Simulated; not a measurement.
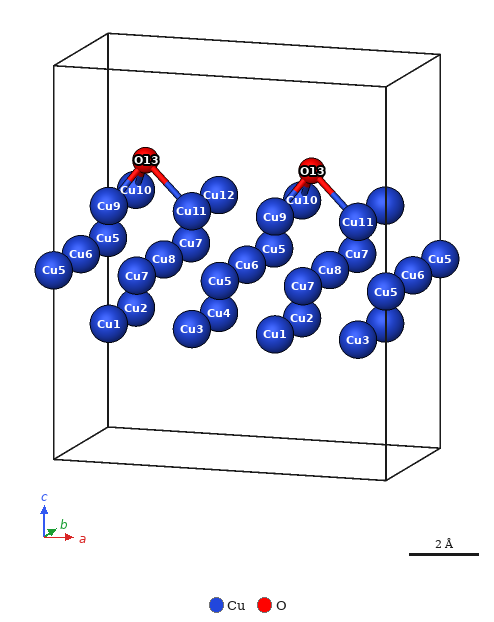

**Figure 1.** The input geometry (ball-and-stick view of the 2 × 1 repeat of the cell, with the vacuum cut short, seen slightly off an axis; atoms are numbered from 1 in the order of the input). An atom can appear more than once, as a periodic image.

## Geometry relaxation of Cu$_{12}$O (part 1 of 3)

System: Cu$_{12}$O (slab, 13 atoms in the cell).
Method: DFT PBE, scalar-relativistic, plane waves, PAW, PAW set soft_1, no spin polarisation.

The structure derives from an entry of the Crystallography Open Database. The input holds or restrains some coordinates. Forces given for the steps count only the free coordinates. Figures and captions count atoms from 1; the log counts them from 0 in places.

Log:
```
Engine: dft, aarch64-unknown-linux-gnu
Pseudopotentials: kind: paw
Pseudopotential: Cu, paw, valence charge 19, recommended cutoff 420 eV (normal), [file]
Pseudopotential: O, paw, valence charge 6, recommended cutoff 420 eV (normal), [file]
Functional definition: PBE
  parameter kappa = 0.804
  parameter beta = 0.06672455060314922
  exchange = pbe_x(kappa = kappa, mu = beta*pi^2/3)
  correlation = pbe_c(beta = beta)
Crystal: 13 atoms, lattice volume = 501.138 Å³
Basis set: ecut = 420 eV, 9751 PW (Γ), exchange–correlation on 72×72×256 points (8 copies of the dense FFT grid, shifted against one another)
Bands: 141, of which v1, the nominal top of the filled ones, is band 117 counted from 1 (116 counted from 0)
Symmetry: 2 space group operations
Space group: Cm (ITA 8), of the structure as read, at distance tolerance 7.9e-5 Å
k-points: 9 of 25 (time reversal used)
Non-local potential: Cu, projectors of the file, l = 0: 3, l = 1: 2, l = 2: 3, l = 3: 1
Non-local potential: O, projectors of the file, l = 0: 2, l = 1: 2, l = 2: 1
PAW form: soft (Blöchl's): semilocal exchange-correlation on the pseudo side does not see the compensation charge
PAW one-centre angular grid: Cu, 590 points (default); XC on 64 Gauss nodes
PAW one-centre angular grid: O, 110 points (default); XC on 64 Gauss nodes
Initial density: superposition of atomic densities (neutral atoms: chi_scale 0, normalization atom)
Initial wavefunctions: pseudopotential atomic-orbital guess
Functional: x = pbe(κ = 0.804, μ = 0.2195149727645171), c = pbe(β = 0.06672455060314922)
SCF iter   1: F=—  HF=-80075.726834 eV  |F-HF|=—  |Δ(HF+E_count)|=         —  Δρ=1.43e-1  dr2=7.22e1  ethr=3.10e-3  p=0.000 e·Å  D=4.69e-6 V/Å  ΔV_dip=-0.00 eV  dr2_dipole=1.22e0  V_vac-E_F(+/−)=4.53/4.53 eV  ⟨swp⟩=9.1  Hψ=5692  notcnv=0  defer=38
efield: sawtooth ramp at fractional position 0.8160 (placed from the atoms, in the widest stretch of the axis that holds none; the zero of the levels goes with the place), width 0.0400; the density the first Hamiltonian is built on has a dipole p = 0.000 e·Å; the dipole correction subtracts the counter field D = 4.69e-6 V/Å, which shifts the + side's vacuum level by -0.00 eV against the − side's; the planar-averaged density in the ramp window peaks in size at 5.0e-5 e/Å³
preconditioner: auto → LDOS  [metal: Δε(μ)=0.043 eV  Ē_g=7.398 eV  σ=0.100 eV  W_gap=0.23  n_scr=110 (ndim 8)  ℏωp=19.5 eV  f_vac=0.638  D(μ)=7.84/eV (n_scr^D=38)  β→1.0]
SCF iter   2: F=—  HF=-80114.207141 eV  |F-HF|=—  |Δ(HF+E_count)|=    3.85e1  Δρ=2.33e-1  dr2=1.64e2  ethr=3.10e-3  p=-0.123 e·Å  D=-4.45e-2 V/Å  ΔV_dip=0.85 eV  dr2_dipole=4.43e-1  V_vac-E_F(+/−)=3.91/3.07 eV  ⟨swp⟩=4.0  Hψ=3894  notcnv=0  defer=148  recentre
SCF iter   3: F=—  HF=-80064.474229 eV  |F-HF|=—  |Δ(HF+E_count)|=    4.97e1  Δρ=4.38e-2  dr2=7.10e0  ethr=3.10e-3  p=-0.125 e·Å  D=-4.53e-2 V/Å  ΔV_dip=0.86 eV  dr2_dipole=2.84e-2  V_vac-E_F(+/−)=5.78/4.92 eV  ⟨swp⟩=4.0  Hψ=3426  notcnv=0  defer=144
SCF iter   4: F=—  HF=-80063.221371 eV  |F-HF|=—  |Δ(HF+E_count)|=    1.25e0  Δρ=1.59e-2  dr2=9.40e-1  ethr=3.04e-3  p=-0.163 e·Å  D=-5.89e-2 V/Å  ΔV_dip=1.12 eV  dr2_dipole=5.94e-2  V_vac-E_F(+/−)=5.78/4.66 eV  ⟨swp⟩=2.0  Hψ=2097  notcnv=0  defer=148
SCF iter   5: F=—  HF=-80063.128454 eV  |F-HF|=—  |Δ(HF+E_count)|=   9.29e-2  Δρ=4.67e-3  dr2=1.69e-1  ethr=4.02e-4  p=-0.170 e·Å  D=-6.14e-2 V/Å  ΔV_dip=1.17 eV  dr2_dipole=2.56e-2  V_vac-E_F(+/−)=5.86/4.69 eV  ⟨swp⟩=2.0  Hψ=2100  notcnv=0  defer=148
SCF iter   6: F=—  HF=-80063.152927 eV  |F-HF|=—  |Δ(HF+E_count)|=   2.45e-2  Δρ=5.01e-3  dr2=1.21e-1  ethr=7.21e-5  p=-0.175 e·Å  D=-6.34e-2 V/Å  ΔV_dip=1.21 eV  dr2_dipole=5.77e-3  V_vac-E_F(+/−)=5.84/4.64 eV  ⟨swp⟩=2.0  Hψ=1795  notcnv=0  defer=148
SCF iter   7: F=—  HF=-80063.146531 eV  |F-HF|=—  |Δ(HF+E_count)|=   6.40e-3  Δρ=2.46e-3  dr2=3.38e-2  ethr=5.17e-5  p=-0.182 e·Å  D=-6.58e-2 V/Å  ΔV_dip=1.25 eV  dr2_dipole=1.36e-3  V_vac-E_F(+/−)=5.87/4.62 eV  ⟨swp⟩=2.0  Hψ=1644  notcnv=0  defer=148
SCF iter   8: F=—  HF=-80063.144583 eV  |F-HF|=—  |Δ(HF+E_count)|=   1.95e-3  Δρ=9.37e-4  dr2=8.09e-3  ethr=1.45e-5  p=-0.189 e·Å  D=-6.84e-2 V/Å  ΔV_dip=1.30 eV  dr2_dipole=1.40e-3  V_vac-E_F(+/−)=5.90/4.60 eV  ⟨swp⟩=2.0  Hψ=1687  notcnv=0  defer=148
SCF iter   9: F=—  HF=-80063.145084 eV  |F-HF|=—  |Δ(HF+E_count)|=   5.01e-4  Δρ=6.05e-4  dr2=2.78e-3  ethr=3.46e-6  p=-0.189 e·Å  D=-6.83e-2 V/Å  ΔV_dip=1.30 eV  dr2_dipole=3.72e-4  V_vac-E_F(+/−)=5.90/4.60 eV  ⟨swp⟩=1.8  Hψ=1434  notcnv=0  defer=148
SCF iter  10: F=—  HF=-80063.145677 eV  |F-HF|=—  |Δ(HF+E_count)|=   5.93e-4  Δρ=4.31e-4  dr2=6.71e-4  ethr=1.19e-6  p=-0.189 e·Å  D=-6.84e-2 V/Å  ΔV_dip=1.30 eV  dr2_dipole=1.62e-5  V_vac-E_F(+/−)=5.90/4.59 eV  ⟨swp⟩=2.1  Hψ=1533  notcnv=0  defer=148
SCF iter  11: F=—  HF=-80063.145794 eV  |F-HF|=—  |Δ(HF+E_count)|=   1.17e-4  Δρ=1.75e-4  dr2=1.36e-4  ethr=2.87e-7  p=-0.189 e·Å  D=-6.83e-2 V/Å  ΔV_dip=1.30 eV  dr2_dipole=4.89e-6  V_vac-E_F(+/−)=5.89/4.60 eV  ⟨swp⟩=2.0  Hψ=1693  notcnv=0  defer=148
SCF iter  12: F=—  HF=-80063.145847 eV  |F-HF|=—  |Δ(HF+E_count)|=   5.29e-5  Δρ=1.27e-4  dr2=5.49e-5  ethr=5.80e-8  p=-0.189 e·Å  D=-6.84e-2 V/Å  ΔV_dip=1.30 eV  dr2_dipole=3.68e-7  V_vac-E_F(+/−)=5.90/4.59 eV  ⟨swp⟩=2.0  Hψ=1736  notcnv=0  defer=148
SCF iter  13: F=-80063.145849 eV  HF=-80063.145847 eV  |F-HF|=2.38e-6  |Δ(HF+E_count)|=   3.45e-7  Δρ=4.41e-5  dr2=1.23e-5  ethr=6.68e-9  p=-0.189 e·Å  D=-6.84e-2 V/Å  ΔV_dip=1.30 eV  dr2_dipole=1.58e-10  V_vac-E_F(+/−)=5.89/4.59 eV  ⟨swp⟩=24.7  Hψ=13724  notcnv=0
WARN: efield: at this solve's end the planar-averaged density reaches 5.00e-5 e/Å³ inside the ramp window [0.7635, 0.9086] (bound 1e-5 e/Å³), and -4.78e-5 e/Å³ on another of its planes; by the running means of the window's planes the mean density over a ramp is at most 1.05e-5 e/Å³, which is held to the bound (the quickstart, § The vacuum guard, A window that rings); the window's nearer edge stands 5.74 Å from this solve's nearest atom along the axis. Its work functions, free energy, forces, stress, dipole, levels and responses can be off, and this figure does not tell by how much. A short vacuum, a low `basis.ecutwfc` or `basis.ecutrho_ratio` and negative occupations (`scf.occupations.method`) can put density there. See the manual's quickstart, § The vacuum guard
SCF 1 converged in 13 iterations: F = -80063.145849 eV  dr2 = 1.23e-5
  greatest PAW one-centre occupation: 1.000 electrons in one spin orbital (limit 2), on the Cu atom at site 11 (counted from 0), in its partial waves of l = 0
relax step   1: F+E_penalty+E_count = -80063.14584890 eV  Δ(F+E_penalty+E_count) = +0.000e0 eV  max|allowed force component| = 3.786e-1 eV/Å  Δτ_max = 0.0000 Å  (13 SCF iters, dr2 threshold 1.56e-5 eV, accepted)
Initial density: handed on by an earlier stage of this run
Initial wavefunctions: those handed on with the density
iter 1 solved again at ethr=4.32e-7 eV; its pass at ethr=3.10e-3 eV (dr2=1.01e-3 eV) is discarded
SCF iter   1: F=—  HF=-80063.149512 eV  |F-HF|=—  |Δ(HF+E_count)|=         —  Δρ=5.45e-4  dr2=9.88e-4  ethr=4.32e-7  p=-0.189 e·Å  D=-6.84e-2 V/Å  ΔV_dip=1.30 eV  dr2_dipole=1.08e-4  V_vac-E_F(+/−)=5.89/4.59 eV  ⟨swp⟩=2.0  Hψ=3629  notcnv=0  defer=42
efield: sawtooth ramp at fractional position 0.8160 (handed on by an earlier solve), width 0.0400; the density the first Hamiltonian is built on has a dipole p = -0.189 e·Å; the dipole correction subtracts the counter field D = -6.84e-2 V/Å, which shifts the + side's vacuum level by +1.30 eV against the − side's; the planar-averaged density in the ramp window peaks in size at 5.0e-5 e/Å³
preconditioner: auto → LDOS  [metal: Δε(μ)=0.024 eV  Ē_g=8.127 eV  σ=0.100 eV  W_gap=0.13  n_scr=110 (ndim 8)  ℏωp=19.5 eV  f_vac=0.642  D(μ)=10.01/eV (n_scr^D=66)  β→1.0]
SCF iter   2: F=—  HF=-80063.149277 eV  |F-HF|=—  |Δ(HF+E_count)|=   2.35e-4  Δρ=2.18e-4  dr2=2.26e-4  ethr=4.22e-7  p=-0.186 e·Å  D=-6.71e-2 V/Å  ΔV_dip=1.28 eV  dr2_dipole=1.98e-5  V_vac-E_F(+/−)=5.87/4.59 eV  ⟨swp⟩=2.1  Hψ=1748  notcnv=0  defer=42
SCF iter   3: F=—  HF=-80063.149354 eV  |F-HF|=—  |Δ(HF+E_count)|=   7.73e-5  Δρ=2.43e-4  dr2=2.04e-4  ethr=9.65e-8  p=-0.186 e·Å  D=-6.70e-2 V/Å  ΔV_dip=1.28 eV  dr2_dipole=6.67e-6  V_vac-E_F(+/−)=5.87/4.59 eV  ⟨swp⟩=2.0  Hψ=2078  notcnv=0  defer=42
SCF iter   4: F=—  HF=-80063.149334 eV  |F-HF|=—  |Δ(HF+E_count)|=   1.99e-5  Δρ=1.40e-4  dr2=7.55e-5  ethr=8.70e-8  p=-0.185 e·Å  D=-6.68e-2 V/Å  ΔV_dip=1.27 eV  dr2_dipole=3.80e-6  V_vac-E_F(+/−)=5.87/4.60 eV  ⟨swp⟩=2.0  Hψ=2077  notcnv=0  defer=42
SCF iter   5: F=—  HF=-80063.149345 eV  |F-HF|=—  |Δ(HF+E_count)|=   1.13e-5  Δρ=4.32e-5  dr2=9.04e-6  ethr=3.23e-8  p=-0.185 e·Å  D=-6.67e-2 V/Å  ΔV_dip=1.27 eV  dr2_dipole=9.37e-8  V_vac-E_F(+/−)=5.87/4.60 eV  ⟨swp⟩=2.0  Hψ=1671  notcnv=0  defer=42
iter 6 did not close the SCF: its close was put off until two iterations running show no level that it waits for move by more than its bar (scf_convergence_deferred on its scf_iter line)
SCF iter   6: F=-80063.149354 eV  HF=-80063.149353 eV  |F-HF|=8.74e-7  |Δ(HF+E_count)|=   8.10e-6  Δρ=3.48e-5  dr2=5.09e-6  ethr=3.83e-9  p=-0.185 e·Å  D=-6.67e-2 V/Å  ΔV_dip=1.27 eV  dr2_dipole=2.08e-9  V_vac-E_F(+/−)=5.87/4.60 eV  ⟨swp⟩=18.2  Hψ=12350  notcnv=0
SCF iter   7: F=-80063.149358 eV  HF=-80063.149357 eV  |F-HF|=5.72e-7  |Δ(HF+E_count)|=   3.71e-6  Δρ=1.51e-5  dr2=1.32e-6  ethr=2.18e-9  p=-0.185 e·Å  D=-6.67e-2 V/Å  ΔV_dip=1.27 eV  dr2_dipole=2.78e-8  V_vac-E_F(+/−)=5.87/4.60 eV  ⟨swp⟩=13.8  Hψ=10455  notcnv=0
WARN: efield: at this solve's end the planar-averaged density reaches 5.00e-5 e/Å³ inside the ramp window [0.7635, 0.9086] (bound 1e-5 e/Å³), and -4.78e-5 e/Å³ on another of its planes; by the running means of the window's planes the mean density over a ramp is at most 1.05e-5 e/Å³, which is held to the bound (the quickstart, § The vacuum guard, A window that rings); the window's nearer edge stands 5.74 Å from this solve's nearest atom along the axis. Its work functions, free energy, forces, stress, dipole, levels and responses can be off, and this figure does not tell by how much. A short vacuum, a low `basis.ecutwfc` or `basis.ecutrho_ratio` and negative occupations (`scf.occupations.method`) can put density there. See the manual's quickstart, § The vacuum guard
SCF 2 converged in 7 iterations: F = -80063.149358 eV  dr2 = 1.32e-6
relax step   2: F+E_penalty+E_count = -80063.14935764 eV  Δ(F+E_penalty+E_count) = -3.509e-3 eV  max|allowed force component| = 2.226e-1 eV/Å  Δτ_max = 0.0116 Å  (7 SCF iters, dr2 threshold 8.96e-6 eV, accepted)
SCF iter   1: F=—  HF=-80063.151635 eV  |F-HF|=—  |Δ(HF+E_count)|=         —  Δρ=7.62e-4  dr2=1.96e-3  ethr=8.40e-6  p=-0.185 e·Å  D=-6.67e-2 V/Å  ΔV_dip=1.27 eV  dr2_dipole=2.25e-4  V_vac-E_F(+/−)=5.86/4.59 eV  ⟨swp⟩=2.1  Hψ=2198  notcnv=0  defer=91
efield: sawtooth ramp at fractional position 0.8160 (handed on by an earlier solve), width 0.0400; the density the first Hamiltonian is built on has a dipole p = -0.185 e·Å; the dipole correction subtracts the counter field D = -6.67e-2 V/Å, which shifts the + side's vacuum level by +1.27 eV against the − side's; the planar-averaged density in the ramp window peaks in size at 5.0e-5 e/Å³
preconditioner: auto → LDOS  [metal: Δε(μ)=0.026 eV  Ē_g=8.132 eV  σ=0.100 eV  W_gap=0.15  n_scr=110 (ndim 8)  ℏωp=19.5 eV  f_vac=0.642  D(μ)=9.85/eV (n_scr^D=66)  β→1.0]
SCF iter   2: F=—  HF=-80063.151022 eV  |F-HF|=—  |Δ(HF+E_count)|=   6.14e-4  Δρ=2.86e-4  dr2=3.96e-4  ethr=8.36e-7  p=-0.180 e·Å  D=-6.51e-2 V/Å  ΔV_dip=1.24 eV  dr2_dipole=3.52e-5  V_vac-E_F(+/−)=5.83/4.59 eV  ⟨swp⟩=2.1  Hψ=2097  notcnv=0  defer=109
SCF iter   3: F=—  HF=-80063.151147 eV  |F-HF|=—  |Δ(HF+E_count)|=   1.25e-4  Δρ=3.09e-4  dr2=3.40e-4  ethr=1.69e-7  p=-0.180 e·Å  D=-6.49e-2 V/Å  ΔV_dip=1.23 eV  dr2_dipole=1.23e-5  V_vac-E_F(+/−)=5.83/4.60 eV  ⟨swp⟩=2.0  Hψ=2079  notcnv=0  defer=109
SCF iter   4: F=—  HF=-80063.151124 eV  |F-HF|=—  |Δ(HF+E_count)|=   2.31e-5  Δρ=1.98e-4  dr2=1.34e-4  ethr=1.45e-7  p=-0.179 e·Å  D=-6.47e-2 V/Å  ΔV_dip=1.23 eV  dr2_dipole=5.02e-6  V_vac-E_F(+/−)=5.83/4.60 eV  ⟨swp⟩=2.0  Hψ=2079  notcnv=0  defer=109
SCF iter   5: F=—  HF=-80063.151133 eV  |F-HF|=—  |Δ(HF+E_count)|=   8.85e-6  Δρ=6.99e-5  dr2=2.22e-5  ethr=5.74e-8  p=-0.179 e·Å  D=-6.46e-2 V/Å  ΔV_dip=1.23 eV  dr2_dipole=3.23e-7  V_vac-E_F(+/−)=5.83/4.60 eV  ⟨swp⟩=2.0  Hψ=1694  notcnv=0  defer=109
SCF iter   6: F=—  HF=-80063.151143 eV  |F-HF|=—  |Δ(HF+E_count)|=   9.82e-6  Δρ=4.66e-5  dr2=9.16e-6  ethr=9.47e-9  p=-0.179 e·Å  D=-6.45e-2 V/Å  ΔV_dip=1.23 eV  dr2_dipole=3.16e-9  V_vac-E_F(+/−)=5.82/4.60 eV  ⟨swp⟩=3.0  Hψ=1771  notcnv=0  defer=109
SCF iter   7: F=-80063.151149 eV  HF=-80063.151148 eV  |F-HF|=9.94e-7  |Δ(HF+E_count)|=   5.74e-6  Δρ=2.15e-5  dr2=2.72e-6  ethr=1.32e-9  p=-0.179 e·Å  D=-6.45e-2 V/Å  ΔV_dip=1.23 eV  dr2_dipole=5.03e-8  V_vac-E_F(+/−)=5.83/4.60 eV  ⟨swp⟩=17.4  Hψ=11281  notcnv=0
WARN: efield: at this solve's end the planar-averaged density reaches 5.01e-5 e/Å³ inside the ramp window [0.7635, 0.9086] (bound 1e-5 e/Å³), and -4.79e-5 e/Å³ on another of its planes; by the running means of the window's planes the mean density over a ramp is at most 1.05e-5 e/Å³, which is held to the bound (the quickstart, § The vacuum guard, A window that rings); the window's nearer edge stands 5.74 Å from this solve's nearest atom along the axis. Its work functions, free energy, forces, stress, dipole, levels and responses can be off, and this figure does not tell by how much. A short vacuum, a low `basis.ecutwfc` or `basis.ecutrho_ratio` and negative occupations (`scf.occupations.method`) can put density there. See the manual's quickstart, § The vacuum guard
SCF 3 converged in 7 iterations: F = -80063.151149 eV  dr2 = 2.72e-6
relax step   3: F+E_penalty+E_count = -80063.15114935 eV  Δ(F+E_penalty+E_count) = -1.792e-3 eV  max|allowed force component| = 5.511e-3 eV/Å  Δτ_max = 0.0164 Å  (7 SCF iters, dr2 threshold 3.10e-6 eV, accepted)
iter 1 solved again at ethr=1.19e-9 eV; its pass at ethr=3.10e-3 eV (dr2=2.79e-6 eV) is discarded
```

A run of the PBE relaxation behind this (13 atoms in its input) took 1.7 min of wall time on 4 threads of Arm Neoverse V1, with a peak memory of 1.8 GiB. Command: `dft run input.yaml --threads 4 --pin off --max-ram 12288MiB --backend cpu --events-out ev --progress --plain --runs-dir out`. The host was shared, so the time is rough. The program was a development build.
